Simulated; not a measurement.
# Vibrational modes of WSi₂

WSi₂, tetragonal, space group I4/mmm (No. 139). The arrows show how the atoms move in three of the vibrations at the zone centre; half a period later all arrows turn round. Modes computed with PBEsol by linear response (a plane-wave cutoff of 420 eV and 20 × 20 × 20 k-points), at the computed lattice constants.

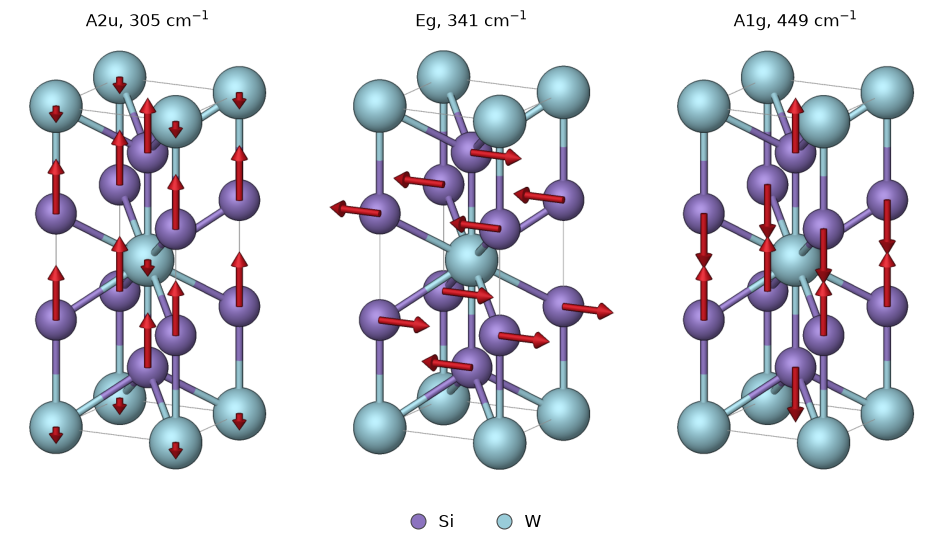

The A2u mode at 305 cm⁻¹: Si has 77 % of the kinetic energy. The Eg mode at 341 cm⁻¹ is twofold, so the motion can also point elsewhere; in it only Si atoms move. The A1g mode at 449 cm⁻¹: the W atom stays at rest and the Si atoms move.

Run time: 54 s on 4 threads of AMD EPYC 9B14 (Zen 4), shared host (DFPT phonons, PBEsol, Si2W, 3 atoms, k-mesh 20×20×20, cutoff 420 eV).
